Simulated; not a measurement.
**Single-point calculation of Ti**

Ti (slab, 12 atoms in the cell), computed with DFT, PBEsol, plane waves, PAW, PAW set soft_1, Ueff = 4 eV on Ti d, no spin polarisation.

The structure derives from an entry of the Crystallography Open Database. Figures and captions count atoms from 1; the log counts them from 0 in places.

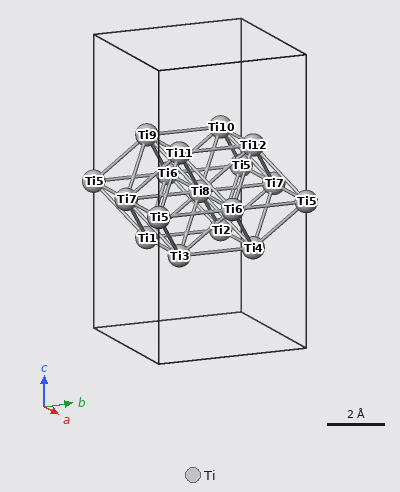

The input geometry (ball-and-stick view of the cell of the calculation, with the vacuum cut short, seen slightly off an axis; atoms are numbered from 1 in the order of the input). An atom can appear more than once, as a periodic image. Near neighbours in the periodic cell (some may lie outside the picture): Ti has 8 Ti at 2.77 to 2.87 Å; Ti has 12 Ti at 2.77 to 2.87 Å.

### Input
```yaml
crystal:
  lattice:
    - [5.7352564297, 0.0, 0.0]
    - [0.0, 5.7352564297, 0.0]
    - [0.0, 0.0, 19.2700584075]
  atoms:
    - { symbol: Ti, position: [0.25, 0.25, 0.2075759147] }
    - { symbol: Ti, position: [0.25, 0.75, 0.2075759147] }
    - { symbol: Ti, position: [0.75, 0.25, 0.2075759147] }
    - { symbol: Ti, position: [0.75, 0.75, 0.2075759147] }
    - { symbol: Ti, position: [0.0, 0.0, 0.3052972905] }
    - { symbol: Ti, position: [0.0, 0.5, 0.3052972905] }
    - { symbol: Ti, position: [0.5, 0.0, 0.3052972905] }
    - { symbol: Ti, position: [0.5, 0.5, 0.3052972905] }
    - { symbol: Ti, position: [0.25, 0.25, 0.4032192453] }
    - { symbol: Ti, position: [0.25, 0.75, 0.4032192453] }
    - { symbol: Ti, position: [0.75, 0.25, 0.4032192453] }
    - { symbol: Ti, position: [0.75, 0.75, 0.4032192453] }
basis:
  xc_grid: 1
kpoints:
  mp_grid: { grid: [5, 5, 1] }
hamiltonian:
  xc: pbesol
  pseudopotentials: { kind: paw, paw: { folder: soft_1 } }
  hubbard: { sites: [{ species: Ti, l: d, u_eff: 4.0 }], double_counting: fll }
scf:
  occupations: { method: gaussian, width: 0.1 }
output:
  forces: true
  eigenvalues: true
efield:
  axis: 3
  dipole_correction: true
  ramp_width: 0.04
```

Run on 2 threads of Arm Neoverse V1, 24 GiB of memory available, shared host.

Run as:
```bash
dft run input.yaml --threads 2 --pin off --max-ram 6144MiB --backend cpu --events-out ev --progress --plain --runs-dir out
```

### The program's output
```
Warning: [file] the record states the generating functional pbe (its physics header spells it `PBE`), which answers neither for hamiltonian.xc's functional nor for the pbesol family's — results may be inconsistent (PPs are generated against a specific XC)
Ti: projections on atomic orbitals take those of the free atom [Ne] 3s2 3p6 3d2 4s2, of charge +0.00 (hamiltonian.pseudopotentials.projection_atoms); the dataset's partial waves leave at most 4.5e-7 of an orbital's norm unspanned inside its sphere
Engine: dft, aarch64-unknown-linux-gnu
Pseudopotentials: kind: paw
Pseudopotential: Ti, paw, valence charge 12, recommended cutoff 420 eV (normal), [file]
Functional definition: PBEsol
  exchange = pbesol_x
  correlation = pbesol_c
Crystal: 12 atoms, lattice volume = 633.853 Å³
Basis set: ecut = 420 eV, 12421 PW (Γ)
Bands: 87, of which v1, the nominal top of the filled ones, is band 72 counted from 1 (71 counted from 0)
Symmetry: 32 space group operations
Space group: P4mm (ITA 99), of the structure as read, at distance tolerance 8.6e-5 Å
k-points: 6 of 25
Non-local potential: Ti, projectors of the file, l = 0: 3, l = 1: 2, l = 2: 3, l = 3: 1
PAW form: soft (Blöchl's): semilocal exchange-correlation on the pseudo side does not see the compensation charge
PAW frozen core: Ti, regenerated for the run's functional, and the local potential with it (the file was generated under x = pbe(κ = 0.804, μ = 0.2195149727645171), c = pbe(β = 0.06672455060314922))
PAW one-centre angular grid: Ti, 590 points (default); XC on 64 Gauss nodes
Initial density: superposition of atomic densities (neutral atoms: chi_scale 0, normalization atom)
Initial wavefunctions: pseudopotential atomic-orbital guess
Functional: x = pbesol(κ = 0.804, μ = 0.12345679012345678), c = pbesol(β = 0.046)
SCF iter   1: F=—  HF=-29646.781292 eV  |F-HF|=—  |Δ(HF+E_count)|=         —  Δρ=7.00e-2  dr2=1.79e2  ethr=3.10e-3  p=0.000 e·Å  D=1.24e-7 V/Å  ΔV_dip=-0.00 eV  dr2_dipole=5.43e-4  V_vac-E_F(+/−)=7.27/7.27 eV  ⟨swp⟩=10.7  Hψ=2848  notcnv=0
efield: sawtooth ramp at fractional position 0.7854 (placed from the atoms, in the widest stretch of the axis that holds none; the zero of the levels goes with the place), width 0.0400; the density the first Hamiltonian is built on has a dipole p = 0.000 e·Å; the dipole correction subtracts the counter field D = 1.24e-7 V/Å, which shifts the + side's vacuum level by -0.00 eV against the − side's; the planar-averaged density in the ramp window peaks in size at 3.4e-7 e/Å³
preconditioner: auto → LDOS  [metal: Δε(μ)=0.057 eV  Ē_g=3.297 eV  σ=0.100 eV  W_gap=0.31  n_scr=92 (ndim 8)  ℏωp=10.2 eV  f_vac=0.567  D(μ)=6.44/eV (n_scr^D=28)  β→1.0]
SCF iter   2: F=—  HF=-29651.182186 eV  |F-HF|=—  |Δ(HF+E_count)|=    4.40e0  Δρ=1.14e-1  dr2=3.04e2  ethr=3.10e-3  p=0.028 e·Å  D=8.02e-3 V/Å  ΔV_dip=-0.15 eV  dr2_dipole=2.62e-1  V_vac-E_F(+/−)=0.31/0.46 eV  ⟨swp⟩=10.5  Hψ=3326  notcnv=0  defer=35
SCF iter   3: F=—  HF=-29631.202601 eV  |F-HF|=—  |Δ(HF+E_count)|=    2.00e1  Δρ=4.87e-2  dr2=3.75e1  ethr=3.10e-3  p=0.011 e·Å  D=3.24e-3 V/Å  ΔV_dip=-0.06 eV  dr2_dipole=1.24e-1  V_vac-E_F(+/−)=3.15/3.21 eV  ⟨swp⟩=8.5  Hψ=2107  notcnv=0  defer=26
SCF iter   4: F=—  HF=-29631.159574 eV  |F-HF|=—  |Δ(HF+E_count)|=   4.30e-2  Δρ=5.13e-2  dr2=4.14e1  ethr=3.10e-3  p=0.014 e·Å  D=3.94e-3 V/Å  ΔV_dip=-0.08 eV  dr2_dipole=4.76e-3  V_vac-E_F(+/−)=3.51/3.58 eV  ⟨swp⟩=7.5  Hψ=1501  notcnv=0  defer=15
SCF iter   5: F=—  HF=-29629.322033 eV  |F-HF|=—  |Δ(HF+E_count)|=    1.84e0  Δρ=1.55e-2  dr2=3.49e0  ethr=3.10e-3  p=0.006 e·Å  D=1.79e-3 V/Å  ΔV_dip=-0.03 eV  dr2_dipole=3.88e-3  V_vac-E_F(+/−)=3.57/3.60 eV  ⟨swp⟩=4.0  Hψ=907  notcnv=0  defer=18
SCF iter   6: F=—  HF=-29629.243933 eV  |F-HF|=—  |Δ(HF+E_count)|=   7.81e-2  Δρ=6.19e-3  dr2=4.58e-1  ethr=2.43e-3  p=0.003 e·Å  D=8.66e-4 V/Å  ΔV_dip=-0.02 eV  dr2_dipole=1.04e-2  V_vac-E_F(+/−)=3.66/3.68 eV  ⟨swp⟩=3.2  Hψ=693  notcnv=0  defer=20
SCF iter   7: F=—  HF=-29629.267864 eV  |F-HF|=—  |Δ(HF+E_count)|=   2.39e-2  Δρ=2.42e-3  dr2=4.54e-2  ethr=3.18e-4  p=0.003 e·Å  D=7.96e-4 V/Å  ΔV_dip=-0.02 eV  dr2_dipole=4.85e-4  V_vac-E_F(+/−)=3.72/3.73 eV  ⟨swp⟩=5.2  Hψ=1042  notcnv=0  defer=18
SCF iter   8: F=—  HF=-29629.283901 eV  |F-HF|=—  |Δ(HF+E_count)|=   1.60e-2  Δρ=2.07e-3  dr2=7.83e-2  ethr=3.15e-5  p=0.002 e·Å  D=5.03e-4 V/Å  ΔV_dip=-0.01 eV  dr2_dipole=2.10e-2  V_vac-E_F(+/−)=3.78/3.79 eV  ⟨swp⟩=3.7  Hψ=851  notcnv=0  defer=20
SCF iter   9: F=—  HF=-29629.285918 eV  |F-HF|=—  |Δ(HF+E_count)|=   2.02e-3  Δρ=1.86e-3  dr2=4.33e-2  ethr=3.15e-5  p=-0.001 e·Å  D=-3.15e-4 V/Å  ΔV_dip=0.01 eV  dr2_dipole=7.17e-5  V_vac-E_F(+/−)=3.83/3.83 eV  ⟨swp⟩=2.0  Hψ=646  notcnv=0  defer=19
SCF iter  10: F=—  HF=-29629.285569 eV  |F-HF|=—  |Δ(HF+E_count)|=   3.48e-4  Δρ=1.16e-3  dr2=4.73e-2  ethr=3.01e-5  p=-0.002 e·Å  D=-4.79e-4 V/Å  ΔV_dip=0.01 eV  dr2_dipole=1.57e-2  V_vac-E_F(+/−)=3.85/3.84 eV  ⟨swp⟩=2.3  Hψ=675  notcnv=0  defer=18
SCF iter  11: F=—  HF=-29629.285047 eV  |F-HF|=—  |Δ(HF+E_count)|=   5.23e-4  Δρ=9.02e-4  dr2=1.19e-2  ethr=3.01e-5  p=-0.001 e·Å  D=-2.31e-4 V/Å  ΔV_dip=0.00 eV  dr2_dipole=4.54e-4  V_vac-E_F(+/−)=3.86/3.85 eV  ⟨swp⟩=2.0  Hψ=612  notcnv=0  defer=18
SCF iter  12: F=—  HF=-29629.284849 eV  |F-HF|=—  |Δ(HF+E_count)|=   1.98e-4  Δρ=2.68e-4  dr2=9.01e-4  ethr=8.25e-6  p=-0.000 e·Å  D=-1.40e-4 V/Å  ΔV_dip=0.00 eV  dr2_dipole=1.18e-5  V_vac-E_F(+/−)=3.85/3.85 eV  ⟨swp⟩=2.0  Hψ=585  notcnv=0  defer=18
SCF iter  13: F=—  HF=-29629.284966 eV  |F-HF|=—  |Δ(HF+E_count)|=   1.17e-4  Δρ=1.58e-4  dr2=8.43e-4  ethr=6.26e-7  p=-0.000 e·Å  D=-7.61e-5 V/Å  ΔV_dip=0.00 eV  dr2_dipole=2.72e-4  V_vac-E_F(+/−)=3.85/3.85 eV  ⟨swp⟩=2.7  Hψ=675  notcnv=0  defer=18
SCF iter  14: F=—  HF=-29629.284996 eV  |F-HF|=—  |Δ(HF+E_count)|=   2.99e-5  Δρ=1.48e-4  dr2=8.07e-4  ethr=5.85e-7  p=-0.000 e·Å  D=-1.26e-4 V/Å  ΔV_dip=0.00 eV  dr2_dipole=2.62e-4  V_vac-E_F(+/−)=3.85/3.85 eV  ⟨swp⟩=2.0  Hψ=572  notcnv=0  defer=18
SCF iter  15: F=—  HF=-29629.284981 eV  |F-HF|=—  |Δ(HF+E_count)|=   1.50e-5  Δρ=7.75e-5  dr2=1.28e-4  ethr=5.60e-7  p=-0.000 e·Å  D=-9.56e-5 V/Å  ΔV_dip=0.00 eV  dr2_dipole=2.99e-5  V_vac-E_F(+/−)=3.85/3.85 eV  ⟨swp⟩=1.0  Hψ=504  notcnv=0  defer=18
SCF iter  16: F=—  HF=-29629.284978 eV  |F-HF|=—  |Δ(HF+E_count)|=   2.77e-6  Δρ=2.95e-5  dr2=2.01e-5  ethr=8.86e-8  p=-0.000 e·Å  D=-8.17e-5 V/Å  ΔV_dip=0.00 eV  dr2_dipole=5.63e-6  V_vac-E_F(+/−)=3.85/3.85 eV  ⟨swp⟩=2.0  Hψ=612  notcnv=0  defer=18
SCF iter  17: F=—  HF=-29629.284814 eV  |F-HF|=—  |Δ(HF+E_count)|=   1.64e-4  Δρ=9.54e-6  dr2=1.25e-6  ethr=1.40e-8  p=-0.000 e·Å  D=-7.16e-5 V/Å  ΔV_dip=0.00 eV  dr2_dipole=1.20e-7  V_vac-E_F(+/−)=3.85/3.85 eV  ⟨swp⟩=2.0  Hψ=626  notcnv=0  defer=18
SCF iter  18: F=—  HF=-29629.284814 eV  |F-HF|=—  |Δ(HF+E_count)|=   4.92e-9  Δρ=6.48e-6  dr2=6.49e-7  ethr=8.70e-10  p=-0.000 e·Å  D=-6.88e-5 V/Å  ΔV_dip=0.00 eV  dr2_dipole=3.32e-8  V_vac-E_F(+/−)=3.85/3.85 eV  ⟨swp⟩=2.7  Hψ=866  notcnv=0  defer=18
SCF iter  19: F=—  HF=-29629.284814 eV  |F-HF|=—  |Δ(HF+E_count)|=   2.98e-8  Δρ=2.93e-6  dr2=2.86e-7  ethr=4.51e-10  p=-0.000 e·Å  D=-6.60e-5 V/Å  ΔV_dip=0.00 eV  dr2_dipole=8.57e-8  V_vac-E_F(+/−)=3.85/3.85 eV  ⟨swp⟩=2.2  Hψ=663  notcnv=0  defer=18
SCF iter  20: F=-29629.284814 eV  HF=-29629.284814 eV  |F-HF|=3.36e-8  |Δ(HF+E_count)|=   1.40e-8  Δρ=1.56e-6  dr2=4.58e-8  ethr=6.94e-11  p=-0.000 e·Å  D=-6.45e-5 V/Å  ΔV_dip=0.00 eV  dr2_dipole=4.38e-9  V_vac-E_F(+/−)=3.85/3.85 eV  ⟨swp⟩=16.0  Hψ=2758  notcnv=0
SCF 1 converged in 20 iterations: F = -29629.284814 eV  dr2 = 4.58e-8
  greatest PAW one-centre occupation: 0.999 electrons in one spin orbital (limit 2), on the Ti atom at site 11 (counted from 0), in its partial waves of l = 0
```

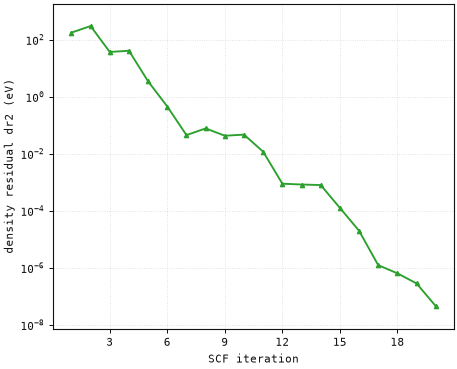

Convergence of the self-consistent field: density residual dr2 against the SCF iteration. The residual falls almost steadily, with no more than small rises.

```
SCF converged after 20 iterations
Free energy (F): -29629.284814 eV
Harris-Foulkes:  -29629.284814 eV  (|F-HF|=3.36e-8)
Internal energy: -29629.150830 eV  (E = F + TS)
E sigma→0 (E₀):  -29629.217822 eV
Entropy (-TS):   -0.133984 eV (-11.165 meV/atom)
Fermi energy:    2.024994 eV
Dipole field:    D = -0.000014 V/Å  (p = -0.000051 e·Å, saw-weighted, corrected)
Work function:   Φ+ = 3.8521 eV   Φ− = 3.8518 eV
Levels:          The Fermi level and band energies are counted from a zero that moves with the ramp; work functions are not
--- Per-component energies (eV) ---
  E_band       = -3563.749013
  E_kinetic    = 3368.863279
  E_local      = -103678.084245  (includes V_loc(G=0)·N_el)
  E_nonlocal   = 740.346682
  E_hartree    = 49896.518522
  E_xc         = -1376.199788
  E_vxc        = -1730.654623  (∫ρ·V_xc dr)
  E_hubbard    = 48.604458  (on-site DFT+U / exact-exchange correction)
  E_vhub       = 27.355690  (the Hubbard potential's part of the band-sum identity)
  E_paw        = -12207.120132  (= ΣΔE_a)
  E_vpaw       = -2084.666916  (= ΣTr[D̂ρ^β])
  E_aug_tail   = -0.000916  (compensation charges beyond the density's cutoff)
  E_efield     = 0.000000  (sawtooth field / dipole correction)
  E_vefield    = -0.000001  (∫n·V_field dr)
  E_ewald      = 33576.248696
  E_core_change = 1.672614  (= ΣΔE_core)
  E_smearing   = -0.133984  (= −TS)
  E_closure    = -0.000000  (closes the sum)
  Σ components = -29629.284814   (vs F -29629.284814, Δ=0.00e0)
--- Forces (eV/Å), atoms counted from 1 ---
  atom   1  Ti     0.00000000     0.00000000    -0.42053170
  atom   2  Ti     0.00000000    -0.00000000    -0.42053170
  atom   3  Ti     0.00000000     0.00000000    -0.42053170
  atom   4  Ti     0.00000000    -0.00000000    -0.42053170
  atom   5  Ti     0.00000000     0.00000000     0.01794318
  atom   6  Ti     0.00000000    -0.00000000     0.01794318
  atom   7  Ti     0.00000000    -0.00000000     0.01794318
  atom   8  Ti     0.00000000     0.00000000     0.01794318
  atom   9  Ti     0.00000000     0.00000000     0.40391301
  atom  10  Ti     0.00000000     0.00000000     0.40391301
  atom  11  Ti     0.00000000     0.00000000     0.40391301
  atom  12  Ti     0.00000000     0.00000000     0.40391301
  max |Σ_I F_I| component: 5.30e-3 eV/Å
--- Band table (eV; the first three rows and the last of 6) ---
  k-point 0: bands = ["-55.3554", "-55.3338", "-55.2852", "-55.2852", "-55.2784", "-55.2784", "-55.2408", "-55.2347", "-54.7779", "-54.7365", "-54.7365", "-54.6955", "-31.9748", "-31.9748", "-31.9531", "-31.9067", "-31.9067", "-31.8598", "-31.8578", "-31.8578", "-31.8031", "-31.8031", "-31.8017", "-31.8017", "-31.7690", "-31.7604", "-31.7489", "-31.7489", "-31.4452", "-31.4452", "-31.3994", "-31.3994", "-31.3644", "-31.3644", "-31.3640", "-31.3640", "-31.2580", "-31.2580", "-31.2566", "-31.2566", "-30.9888", "-30.9743", "-30.9669", "-30.9669", "-30.9583", "-30.9583", "-30.9286", "-30.9286", "-3.9201", "-1.9826", "-0.6746", "-0.5924", "-0.5924", "-0.1506", "-0.1506", "-0.0728", "0.0382", "0.1432", "0.1432", "0.3036", "0.6225", "0.6225", "0.7573", "1.2351", "1.7320", "1.7320", "1.8306", "1.8306", "1.8403", "1.8403", "1.9575", "2.3127", "2.3127", "2.4841", "2.5563", "2.5563", "2.7579", "2.8592", "2.8592", "3.0306", "3.0306", "3.0339", "3.0339", "3.1275", "3.1275", "3.1410", "3.1410"]
  k-point 1: bands = ["-55.3496", "-55.3292", "-55.2931", "-55.2846", "-55.2806", "-55.2752", "-55.2449", "-55.2400", "-54.7745", "-54.7413", "-54.7328", "-54.6998", "-31.9597", "-31.9596", "-31.9411", "-31.8919", "-31.8787", "-31.8664", "-31.8474", "-31.8469", "-31.8043", "-31.7997", "-31.7977", "-31.7659", "-31.7646", "-31.7645", "-31.7591", "-31.7123", "-31.4779", "-31.4530", "-31.4378", "-31.4245", "-31.4011", "-31.3960", "-31.3725", "-31.3674", "-31.2505", "-31.2387", "-31.2356", "-31.2353", "-30.9988", "-30.9933", "-30.9818", "-30.9656", "-30.9620", "-30.9587", "-30.9333", "-30.9284", "-3.7039", "-1.7937", "-1.1788", "-0.5007", "-0.4200", "-0.2710", "0.0121", "0.0286", "0.1349", "0.2974", "0.2990", "0.4112", "0.6644", "0.7154", "0.8950", "1.2974", "1.6150", "1.6474", "1.6561", "1.6593", "1.8484", "1.9276", "1.9762", "2.1694", "2.1738", "2.2334", "2.3088", "2.5168", "2.8007", "2.9790", "3.0501", "3.0912", "3.0947", "3.1027", "3.1174", "3.1271", "3.1373", "3.1726", "3.1962"]
  k-point 2: bands = ["-55.3338", "-55.3166", "-55.3124", "-55.2997", "-55.2686", "-55.2665", "-55.2550", "-55.2531", "-54.7652", "-54.7527", "-54.7230", "-54.7104", "-31.9235", "-31.9200", "-31.9103", "-31.8878", "-31.8757", "-31.8716", "-31.8532", "-31.8264", "-31.8106", "-31.8049", "-31.7874", "-31.7747", "-31.7221", "-31.6765", "-31.6729", "-31.6165", "-31.5807", "-31.5639", "-31.5466", "-31.4977", "-31.4182", "-31.3933", "-31.3871", "-31.3762", "-31.2356", "-31.2279", "-31.1726", "-31.1700", "-31.0794", "-31.0790", "-30.9649", "-30.9628", "-30.9602", "-30.9465", "-30.9420", "-30.9309", "-3.0894", "-2.1798", "-1.2893", "-0.6792", "-0.0756", "-0.0228", "0.1608", "0.2858", "0.3714", "0.4320", "0.5092", "0.6838", "0.7157", "0.9740", "1.1623", "1.2737", "1.3138", "1.3161", "1.3202", "1.4593", "1.7359", "1.8006", "1.9533", "2.0008", "2.1244", "2.1401", "2.1567", "2.4401", "2.9790", "2.9923", "3.0139", "3.1760", "3.2130", "3.2319", "3.2407", "3.2492", "3.2887", "3.3438", "3.4018"]
  k-point 5: bands = ["-55.3133", "-55.3008", "-55.2934", "-55.2934", "-55.2854", "-55.2854", "-55.2752", "-55.2717", "-54.7522", "-54.7394", "-54.7394", "-54.7264", "-31.8905", "-31.8905", "-31.8824", "-31.8718", "-31.8704", "-31.8392", "-31.8392", "-31.8094", "-31.7119", "-31.6960", "-31.6960", "-31.6882", "-31.6827", "-31.6827", "-31.6535", "-31.6282", "-31.5866", "-31.5849", "-31.5478", "-31.5478", "-31.5303", "-31.5225", "-31.5225", "-31.5203", "-31.1624", "-31.1576", "-31.1576", "-31.1559", "-31.0826", "-31.0732", "-31.0732", "-31.0635", "-30.9464", "-30.9354", "-30.9354", "-30.9326", "-2.3066", "-1.4753", "-1.4753", "-0.8052", "-0.5508", "0.0771", "0.0771", "0.5352", "0.6653", "0.9108", "0.9324", "0.9324", "1.1011", "1.1781", "1.2250", "1.2250", "1.4741", "1.4741", "1.4855", "1.4918", "1.6195", "1.7162", "1.8615", "1.8615", "1.8705", "1.9393", "1.9393", "2.3312", "2.7699", "2.7801", "2.8463", "2.8463", "2.8901", "2.9061", "2.9472", "2.9472", "2.9617", "2.9617", "3.1968"]
Occupation matrices written to [file]
```

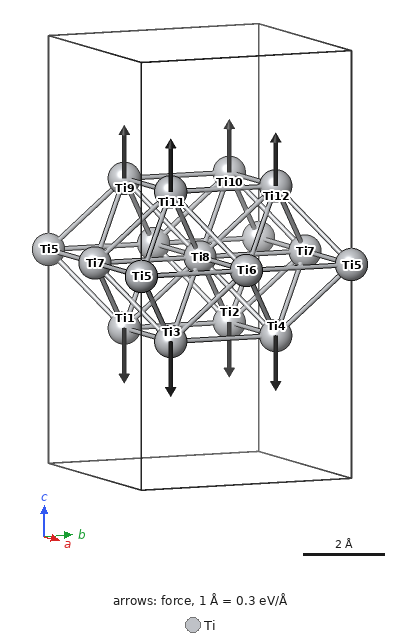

Forces on the atoms as black arrows (ball-and-stick view of the cell of the calculation, with the vacuum cut short, seen slightly off an axis; atoms are numbered from 1 in the order of the input); the smallest are left out. The largest act on Ti1, Ti2, Ti3, Ti4 (0.42 eV/Å); Ti9, Ti10, Ti11, Ti12 (0.40 eV/Å). The geometry is not a stationary point of this energy.

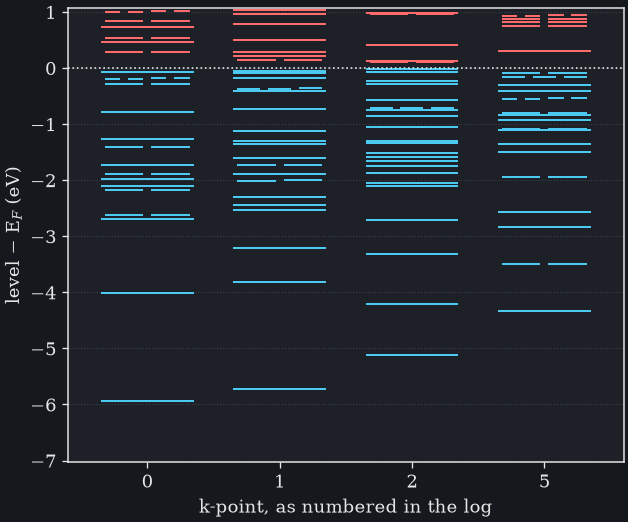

Kohn–Sham levels near the Fermi level (dotted) at the few k-points that the log prints; levels within 0.02 eV of each other stand side by side. The system is metallic on the full mesh.

### Results in brief

```csv
quantity,value
outcome,converged
electrons treated,144
free energy,−29629.2848 eV
Fermi energy,2.025 eV
gap on the k-point mesh,none (metallic)
largest force (length of the vector),0.421 eV/Å
wall time,51 s (CPU time 93 s)
peak memory,1.1 GiB
```

Settings chosen away from the usual ones: basis.xc_grid set to 1; hamiltonian.hubbard set to {"sites": [{"species": "Ti", "l": "d", "u_eff": 4.0}], "double_counting": "fll"}; basis.ecutwfc removed. The program warns: the PAW datasets were made with another functional.
